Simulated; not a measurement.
## Ta2O5 (P2/m): G0W0 under other settings

Aim: change settings of a G0W0 run on Ta2O5 (P2/m) and see what moves.

Program: an electronic-structure code. Level of theory: G0W0 on LDA, plane waves, PAW; PAW set soft_1. Results are calculated unless marked as measured.

In doubt: masses and optical values from hybrid runs of this build are listed as unsure (step 4), which bears on the screening that GW takes from such a start.

### 1. Set-up

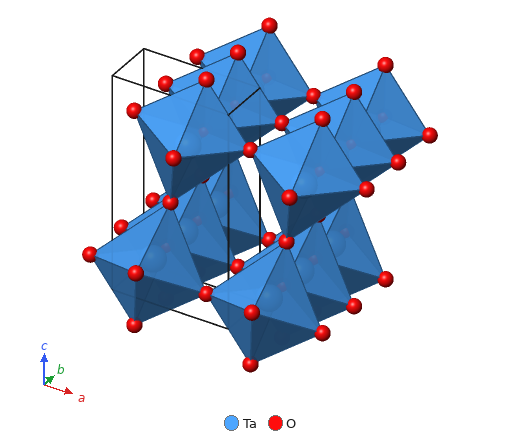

The starting structure, seen slightly off an axis (tantalum blue, oxygen red). 2×2×1 cells are drawn. Some periodic images of atoms are drawn too.

Structure file:

```cif
data_structure
_symmetry_space_group_name_H-M 'P 1'
_symmetry_Int_Tables_number 1
_cell_length_a 3.8414
_cell_length_b 3.8627
_cell_length_c 6.7776
_cell_angle_alpha 90.000
_cell_angle_beta 105.568
_cell_angle_gamma 90.000
_cell_volume 96.88
loop_
_atom_site_label
_atom_site_type_symbol
_atom_site_fract_x
_atom_site_fract_y
_atom_site_fract_z
_atom_site_occupancy
Ta1 Ta 0.64953 0.00000 0.79131 1
Ta2 Ta 0.35047 0.00000 0.20869 1
O3 O 0.66212 0.50000 0.79833 1
O4 O 0.33788 0.50000 0.20167 1
O5 O 0.18976 0.00000 0.87062 1
O6 O 0.81024 0.00000 0.12938 1
O7 O 0.50000 0.00000 0.50000 1
```

The cell and positions are those that the Materials Project relaxed with its own functionals (PBE, PBE+U or r2SCAN), kept fixed. Spin-orbit coupling is left out unless a step names it.

### 2. The base run: 4×4×2 mesh, 356 empty bands, screening to 138 eV, PAW set soft_1 files

Now the one-shot GW correction: screening in the RPA, then the self-energy of the levels asked for. This step takes PAW set soft_1 files.

Contents of input.yaml:

```yaml
crystal:
  lattice:
    - [3.8414080139, 0.0, 0.0]
    - [0.0, 3.86271575, 0.0]
    - [-1.8189421445, 0.0, 6.5289594201]
  atoms:
    - { symbol: Ta, position: [0.64953073, 0.0, 0.79131453] }
    - { symbol: Ta, position: [0.35046927, 0.0, 0.20868547] }
    - { symbol: O, position: [0.6621243, 0.5, 0.79832929] }
    - { symbol: O, position: [0.3378757, 0.5, 0.20167071] }
    - { symbol: O, position: [0.18976057, 0.0, 0.87062125] }
    - { symbol: O, position: [0.81023943, 0.0, 0.12937875] }
    - { symbol: O, position: [0.5, 0.0, 0.5] }
kpoints:
  mp_grid: { grid: [4, 4, 2] }
hamiltonian:
  xc: lda
  pseudopotentials: { kind: paw, paw: { folder: soft_1 }, xc_functional: pbe }
scf:
  occupations: { method: fixed }
gw:
  n_empty_bands: 356
  ecut_chi: 138
  qp_bands: [v2, c2]
  qp_kpoints: band_edges
  screening: { model: contour_deformation }
```

On the command line:

```bash
$ dft run input.yaml --threads 3 --pin off --max-ram 92160MiB --backend cuda --events-out ev --progress --plain --runs-dir out --devices 1 --max-vram 13GiB
```

Numbers of over 12 decimals in the logs are rounded to 6 here.

Output:

```text
GPUs: using 1 of 1 available (devices: 1).
Engine: dft, x86_64-unknown-linux-gnu
Pseudopotentials: kind: paw
Pseudopotential: Ta, paw, valence charge 13, recommended cutoff 420 eV (normal), soft_1/Ta.paw
Pseudopotential: O, paw, valence charge 6, recommended cutoff 420 eV (normal), soft_1/O.paw
Functional definition: SPW92
  exchange = slater_x
  correlation = pw_c
device memory: the entry about to start is reckoned to put 1.3 GiB on a device that reports 55.6 GiB free (of which the cap on the GPU budget leaves the run 13.0 GiB)
GPU FFT provider: cuFFT
GPU libraries: cuBLAS 13.8.2, cuFFT 12.4.0, cuSOLVER 12.3.4
Crystal: 7 atoms, lattice volume = 96.878 Å³
Basis set: ecut = 420 eV, 1913 PW (Γ)
Bands: 35, of which v1, the nominal top of the filled ones, is band 28 counted from 1 (27 counted from 0)
Symmetry: 4 space group operations
Space group: P2/m (ITA 10), of the structure as read, at distance tolerance 4.6e-5 Å
k-points: 18 of 32
Non-local potential: Ta, projectors of the file, l = 0: 3, l = 1: 2, l = 2: 2, l = 3: 1
Non-local potential: O, projectors of the file, l = 0: 2, l = 1: 2, l = 2: 1
PAW form: soft (Blöchl's): semilocal exchange-correlation on the pseudo side does not see the compensation charge
PAW frozen core: Ta, regenerated for the run's functional, and the local potential with it (the file was generated under x = pbe(κ = 0.804, μ = 0.219515), c = pbe(β = 0.066725))
PAW frozen core: O, regenerated for the run's functional, and the local potential with it (the file was generated under x = pbe(κ = 0.804, μ = 0.219515), c = pbe(β = 0.066725))
PAW one-centre angular grid: Ta, 590 points (default); XC on 64 Gauss nodes
PAW one-centre angular grid: O, 110 points (default); XC on 64 Gauss nodes
Initial density: superposition of atomic densities (chi_scale 0.1, normalization cell, long waves kept (reshape's long-wave potential 0.02 eV rms))
Initial wavefunctions: pseudopotential atomic-orbital guess
GPU buffer pool allocated for 34992 grid points (all kernels)
GPU transforms: local potential and band sums: pruned to the plane-wave sphere, on 25×25×45
Functional: x = slater, c = lda
SCF iter   1: F=—  HF=-22151.318964 eV  |F-HF|=—  |Δ(HF+E_count)|=         —  Δρ=6.33e-2  dr2=3.45e0  ethr=3.10e-3  ⟨swp⟩=3.7  Hψ=2229  notcnv=0  defer=64
preconditioner: auto → Resta (q_TF=auto, 2.490 Å⁻¹)  ε∞=5.2  [insulator: Δε(μ)=2.581 eV  Ē_g=11.633 eV  n_scr=26 (ndim 8)  ℏωp=23.9 eV  f_vac=0.085  ε∞_Penn≈5.2]
SCF iter   2: F=—  HF=-22150.678916 eV  |F-HF|=—  |Δ(HF+E_count)|=   6.40e-1  Δρ=3.35e-2  dr2=7.40e-1  ethr=3.10e-3  ⟨swp⟩=2.0  Hψ=1117  notcnv=0  defer=59
SCF iter   3: F=—  HF=-22150.522545 eV  |F-HF|=—  |Δ(HF+E_count)|=   1.56e-1  Δρ=1.49e-2  dr2=2.51e-1  ethr=1.32e-3  ⟨swp⟩=2.1  Hψ=902  notcnv=0  defer=83
[...]
E_kinetic    = 1608.360761
  E_local      = -4417.567659  (includes V_loc(G=0)·N_el)
  E_nonlocal   = 264.581273
  E_hartree    = 1662.831609
  E_xc         = -982.040109
  E_vxc        = -911.709349  (∫ρ·V_xc dr)
  E_paw        = -16875.600497  (= ΣΔE_a)
  E_vpaw       = -438.608796  (= ΣTr[D̂ρ^β])
  E_aug_tail   = 0.004222  (compensation charges beyond the density's cutoff)
  E_ewald      = -3412.031471
  E_core_change = 1.002601  (= ΣΔE_core)
  E_smearing   = -0.000000  (= −TS)
  E_closure    = -0.000000  (closes the sum)
  Σ components = -22150.459271   (vs F -22150.459271, Δ=0.00e0)
--- Band table (eV; the first three rows and the last of 18) ---
  k-point 0: bands = [... 24 lower, 5.7027, 5.8061, 6.0064, 6.0231, 8.8009, 9.1958, 9.3494, 10.8723, ... 3 higher]
  k-point 1: bands = [... 24 lower, 5.7068, 5.7485, 5.8399, 5.8403, 8.7603, 9.2407, 9.3234, 10.7121, ... 3 higher]
  k-point 2: bands = [... 24 lower, 4.7095, 5.1459, 5.2377, 5.9826, 10.4151, 10.8179, 10.8907, 10.9877, ... 3 higher]
  k-point 17: bands = [... 24 lower, 4.6448, 5.9312, 6.5287, 6.6540, 9.7217, 11.5962, 12.1426, 12.7537, ... 3 higher]
--- G₀W₀: contour deformation, 7 samples at zero and on the imaginary axis and 1 off it, 32 q-points, 356 empty bands' worth ---
  eigenvalues of the whole cell's RPA ε∞ on this k-mesh (on a slab, of 1 + 4πα/V) = 4.7866, 4.9397, 7.4912; static W/v taken at q = 0 is 0.177533
  gw.qp_kpoints: band_edges: 12 of 18 stored k-points solved, in 1 pass; an edge of the gap read off the rows below is read off those points alone
    valence top: of the k-points left out ik 3 came nearest to being solved in a further pass, in band 28 (counted from 1, as in the quasiparticle table): it holds the edge there only if its correction is more favourable than any solved in that band by at least 0.501 eV; those differ by 0.060 eV
    conduction bottom: of the k-points left out ik 15 came nearest to being solved in a further pass, in band 29 (counted from 1, as in the quasiparticle table): it holds the edge there only if its correction is more favourable than any solved in that band by at least 0.922 eV; those differ by 0.127 eV
    ik  band        ε_KS         Σx   Σc(E_QP)       V_xc       Z   E_QP_lin       E_QP  E_QP is
     0    27      6.0064   -27.6995     4.5954   -22.6878  0.7417     5.5870     5.5900  root
     0    28      6.0231   -25.4893     4.3865   -20.7416  0.7233     5.6595     5.6619  root
     0    29      8.8009   -13.1697    -4.5936   -18.8464  0.7927     9.9002     9.8839  root
     0    30      9.1958   -13.3864    -4.7954   -19.3027  0.7883    10.3356    10.3166  root
     1    27      5.8399   -27.6562     4.5231   -22.7075  0.7438     5.4112     5.4143  root
     1    28      5.8403   -24.9707     4.3906   -20.1970  0.7194     5.4543     5.4572  root
     1    29      8.7603   -13.1103    -4.5769   -18.7651  0.7934     9.8542     9.8382  root
     1    30      9.2407   -13.4450    -4.8221   -19.3942  0.7876    10.3872    10.3677  root
[...]
17    27      6.5287   -26.1649     4.6748   -21.1444  0.7261     6.1809     6.1830  root
    17    28      6.6540   -26.3653     4.6793   -21.3515  0.7260     6.3175     6.3195  root
    17    29      9.7217   -13.5156    -5.0466   -19.7630  0.7789    10.9479    10.9225  root
    17    30     11.5962   -15.1255    -5.4940   -21.8967  0.7432    12.9120    12.8734  root
[key lines of the parts left out:]
SCF converged after 11 iterations
Free energy (F): -22150.459271 eV
Fermi energy:    6.653993 eV
```

Wall time 18 s (1 × NVIDIA H100 80GB HBM3 (shared by 6 runs) with 3 threads of AMD EPYC 7R13 (Zen 3), shared host); peak memory 1.6 GiB.

Reading the cycles: dr2 is the Hartree energy of the density residual (eV), the measure of convergence; HF is the Harris–Foulkes estimate of the energy, which meets the free energy F at convergence.

Numbers from this step:

```yaml
bands_summed: 384
rpa_eps_infinity_on_this_mesh_eigenvalues: 4.787, 4.940, 7.491
plane_waves_in_the_screening_matrix: 365
q_points_in_the_mesh: 32
g0w0_gap_on_the_mesh: 3.519 eV
k_of_the_valence_top: -0.5, -0.5, -0.5
k_of_the_conduction_bottom: 0, 0, -0.5
starting_gap_on_the_mesh: 2.106 eV
z_at_the_valence_top: 0.7260
z_at_the_conduction_bottom: 0.7934
least_direct_g0w0_gap_on_the_computed_points: 4.222 eV
```

The gap on the mesh goes from 2.11 eV to 3.52 eV, a correction of +1.41 eV. Between the two edge states, bare exchange in place of the xc potential would open the gap by 10.67 eV, and correlation takes back 9.26 eV.

### 3. Variant: larger pair-density box

Edit input.yaml of step 2 so:

```diff
@@ -21,4 +21,4 @@
 gw:
-  n_empty_bands: 356
-  ecut_chi: 138
+  n_empty_bands: 219
+  ecut_chi: 100
   qp_bands: [v2, c2]
@@ -26 +26,2 @@
   screening: { model: contour_deformation }
+  ecutfock_ratio: 2
```

Output:

```text
GPUs: using 1 of 1 available (devices: 1).
[...]
GPU FFT provider: cuFFT
GPU libraries: cuBLAS 13.8.2, cuFFT 12.4.0, cuSOLVER 12.3.4
Crystal: 7 atoms, lattice volume = 96.878 Å³
Basis set: ecut = 420 eV, 1913 PW (Γ)
Bands: 35, of which v1, the nominal top of the filled ones, is band 28 counted from 1 (27 counted from 0)
[... 1 set-up line as in the run before ...]
[...]
k-points: 18 of 32
[...]
GPU buffer pool allocated for 34992 grid points (all kernels)
[...]
SCF iter   1: F=—  HF=-22151.318964 eV  |F-HF|=—  |Δ(HF+E_count)|=         —  Δρ=6.33e-2  dr2=3.45e0  ethr=3.10e-3  ⟨swp⟩=3.7  Hψ=2229  notcnv=0  defer=64
[...]
SCF iter  11: F=-22150.459271 eV  HF=-22150.459271 eV  |F-HF|=1.50e-8  |Δ(HF+E_count)|=   5.15e-9  Δρ=4.96e-6  dr2=2.46e-8  ethr=1.79e-10  ⟨swp⟩=10.0  Hψ=1858  notcnv=0
SCF 1 converged in 11 iterations: F = -22150.459271 eV  dr2 = 2.46e-8
[...]
NSCF: frozen V_eff on 18 k-points
[...]
G₀W₀ screening: q 1/18
[... further progress lines ...]
[...]
SCF converged after 11 iterations
Free energy (F): -22150.459271 eV
[...]
Internal energy: -22150.459271 eV  (E = F + TS)
E sigma→0 (E₀):  -22150.459271 eV
Fermi energy:    6.653993 eV
[...]
--- Band table (eV; the first three rows and the last of 18) ---
  k-point 0: bands = [... 24 lower, 5.7027, 5.8061, 6.0064, 6.0231, 8.8009, 9.1958, 9.3494, 10.8723, ... 3 higher]
  k-point 1: bands = [... 24 lower, 5.7068, 5.7485, 5.8399, 5.8403, 8.7603, 9.2407, 9.3234, 10.7121, ... 3 higher]
  k-point 2: bands = [... 24 lower, 4.7095, 5.1459, 5.2377, 5.9826, 10.4151, 10.8179, 10.8907, 10.9877, ... 3 higher]
  k-point 17: bands = [... 24 lower, 4.6448, 5.9312, 6.5287, 6.6540, 9.7217, 11.5962, 12.1426, 12.7537, ... 3 higher]
[...]
0    27      6.0064   -27.6995     4.7663   -22.6878  0.7443     5.7599     5.7608  root
     0    28      6.0231   -25.4893     4.5308   -20.7416  0.7268     5.8053     5.8062  root
     0    29      8.8009   -13.1697    -4.4791   -18.8464  0.7943    10.0188     9.9983  root
     0    30      9.1958   -13.3864    -4.6783   -19.3027  0.7900    10.4575    10.4338  root
     1    27      5.8399   -27.6562     4.6934   -22.7075  0.7461     5.5834     5.5845  root
     1    28      5.8403   -24.9707     4.5254   -20.1970  0.7228     5.5907     5.5920  root
     1    29      8.7603   -13.1103    -4.4630   -18.7651  0.7949     9.9721     9.9520  root
     1    30      9.2407   -13.4450    -4.7043   -19.3942  0.7893    10.5099    10.4856  root
[...]
17    27      6.5287   -26.1649     4.8220   -21.1444  0.7297     6.3295     6.3302  root
    17    28      6.6540   -26.3653     4.8292   -21.3515  0.7296     6.4688     6.4694  root
    17    29      9.7217   -13.5156    -4.9232   -19.7630  0.7804    11.0777    11.0459  root
    17    30     11.5962   -15.1255    -5.3461   -21.8967  0.7449    13.0681    13.0213  root
```

Elapsed: 13 s, on 1 × NVIDIA H100 80GB HBM3 (shared by 6 runs) with 3 threads; peak memory 1.3 GiB.

The G0W0 gap on the mesh is 3.483 eV.

Against the base:

| setting | base | variant |
| --- | --- | --- |
| empty bands | 356 | 219 |
| screening cutoff (eV) | 138 | 100 |
| ecutfock ratio | - | 2 |

```
                                    quantity  variant   base
                    starting gap on the mesh    2.106  2.106
                        G0W0 gap on the mesh    3.483  3.519
least direct G0W0 gap on the computed points    4.192  4.222
                        Z at the valence top    0.730  0.726
                  Z at the conduction bottom    0.795  0.793
```

### 4. Variant: starting point

This step: G0W0 on Hartree-Fock, plane waves, PAW; PAW set soft_1.

Edit input.yaml of step 3 so:

```diff
@@ -16,4 +16,4 @@
 hamiltonian:
-  xc: lda
-  pseudopotentials: { kind: paw, paw: { folder: soft_1 }, xc_functional: pbe }
+  xc: hf
+  pseudopotentials: { kind: paw, paw: { folder: soft_1 } }
 scf:
@@ -26,2 +26 @@
   screening: { model: contour_deformation }
-  ecutfock_ratio: 2
```

Output:

```text
GPUs: using 1 of 1 available (devices: 1).
[...]
davidson cushion auto → on  (no smearing: the cushion is to keep the highest requested band from converging to the state above it; pin scf.eigensolver.cushion to override)
[...]
GPU FFT provider: cuFFT
GPU libraries: cuBLAS 13.8.2, cuFFT 12.4.0, cuSOLVER 12.3.4
Crystal: 7 atoms, lattice volume = 96.878 Å³
Basis set: ecut = 420 eV, 1913 PW (Γ)
Bands: 35, of which v1, the nominal top of the filled ones, is band 28 counted from 1 (27 counted from 0)
[... 1 set-up line as in the run before ...]
[...]
k-points: 18 of 32
[...]
GPU buffer pool allocated for 34992 grid points (all kernels)
[...]
SCF iter   1: F=—  HF=-22435.691550 eV  |F-HF|=—  |Δ(HF+E_count)|=         —  Δρ=9.28e-2  dr2=8.29e0  ethr=1.00e-1  ⟨swp⟩=4.0  Hψ=1949  notcnv=0
[...]
SCF iter   6: F=-22434.047297 eV  HF=-22434.047318 eV  |F-HF|=2.01e-5  |Δ(HF+E_count)|=   1.15e-3  Δρ=7.75e-4  dr2=3.12e-4  ethr=3.33e-6  ⟨swp⟩=3.9  Hψ=1891  notcnv=0
SCF 1 stopped early in 6 iterations: F = -22434.047297 eV  dr2 = 3.12e-4
[...]
GPU FFT provider: cuFFT
GPU libraries: cuBLAS 13.8.2, cuFFT 12.4.0, cuSOLVER 12.3.4
[...]
GPU buffer pool allocated for 34992 grid points (all kernels)
[...]
Free energy (F): -22420.730566 eV
Frozen-core exchange: fock
[...]
Internal energy: -22420.730566 eV  (E = F + TS)
E sigma→0 (E₀):  -22420.730566 eV
Fermi energy:    2.096053 eV
[...]
--- Band table (eV; the first three rows and the last of 18) ---
  k-point 0: bands = [... 24 lower, 0.9966, 1.2823, 1.2827, 1.6064, 14.2969, 14.8291, 15.0159]
  k-point 1: bands = [... 24 lower, 0.9492, 1.1147, 1.2410, 1.3885, 14.2382, 14.7108, 14.8981]
  k-point 2: bands = [... 24 lower, 0.0114, 0.5379, 0.7193, 1.3416, 16.1207, 16.6715, 16.7676]
  k-point 17: bands = [... 24 lower, -0.1415, 1.3337, 1.9368, 2.0961, 15.4252, 17.8731, 18.3553]
  guard bands above this table: 4 of the run's 35 bands. The solve was not asked for them (output.publish_guard_bands: true or output.eigenvalues: true publishes all)
[...]
0    27      1.2827   -25.4994     3.0621   -25.4723  0.8765     4.2905     4.3177  root
     0    28      1.6064   -25.9938     3.0396   -25.9656  0.8782     4.5923     4.6177  root
     0    29     14.2969   -11.4936    -3.1786   -11.5208  0.9079    11.1660    11.1454  root
     0    30     14.8291   -11.7961    -3.2446   -11.8199  0.9062    11.6308    11.6083  root
     1    27      1.2410   -25.5459     3.0406   -25.5192  0.8771     4.2285     4.2549  root
     1    28      1.3885   -25.6657     3.0357   -25.6389  0.8774     4.3713     4.3974  root
     1    29     14.2382   -11.4361    -3.1673   -11.4638  0.9082    11.1188    11.0985  root
     1    30     14.7108   -11.7895    -3.0874   -11.8162  0.9068    11.6696    11.6501  root
[...]
17    27      1.9368   -26.4658     3.2009   -26.4520  0.8771     5.0954     5.1239  root
    17    28      2.0961   -26.6288     3.2100   -26.6150  0.8769     5.2636     5.2922  root
    17    29     15.4252   -11.8246    -3.2318   -11.8467  0.9043    12.2390    12.2155  root
    17    30     17.8731   -13.5768    -3.3233   -13.5837  0.8932    14.5861    14.5568  root
```

Wall time 51 s (1 × NVIDIA H100 80GB HBM3 (shared by 6 runs) with 3 threads); peak memory 1.7 GiB.

The G0W0 gap on the mesh is 5.806 eV.

Against the base:

| setting | base | variant |
| --- | --- | --- |
| start | LDA | Hartree-Fock |
| empty bands | 356 | 219 |
| screening cutoff (eV) | 138 | 100 |

```
                                    quantity  variant   base
                    starting gap on the mesh   12.142  2.106
                        G0W0 gap on the mesh    5.806  3.519
least direct G0W0 gap on the computed points    6.528  4.222
                        Z at the valence top    0.877  0.726
                  Z at the conduction bottom    0.908  0.793
```

### 5. What came out

| Quantity | Value |
| --- | --- |
| base | 3.52 eV, 18 s |
| larger pair-density box | 3.48 eV, 13 s |
| starting point | 5.81 eV, 51 s |

Larger pair-density box: the gap moves by −0.04 eV. The variant differs from the base in empty bands, screening cutoff and ecutfock ratio together, so the change can't be laid to one of them. Starting point: the gap moves by +2.29 eV and the time by a factor of 2.9. The variant differs from the base in start, empty bands and screening cutoff together, so the change can't be laid to one of them. All runs here use a coarse mesh and modest cutoffs; they test settings and are not final values. The 4×4×2 mesh is coarse for this cell (its supercell is 14 Å along the shortest edge). The RPA ε∞ on it, from the LDA start, is 4.79, 4.94 and 7.49; such meshes misread the long-range screening, most where the gap is narrow. The many-body steps are scalar-relativistic: spin-orbit coupling is not in them.

[Paths, hosts, dates, memory and timing lines, banners, echoed tables and standing remarks are left out of the program output.]

[Logs are printed without paths, hosts, clocks, repeated set-up lines and the standing remarks that a program may print on its own settings, such as how far it seeks lower states.]

[Runs of the session that timed out or met a known fault of the program may be left out.]

[Cells called generated may have been cut or substituted from an entry of the Crystallography Open Database or the Materials Project.]

[Hosts, paths, dates, database ids (printed as entryN), source tags and the programs' standing remarks are cut or masked in the printed files.]
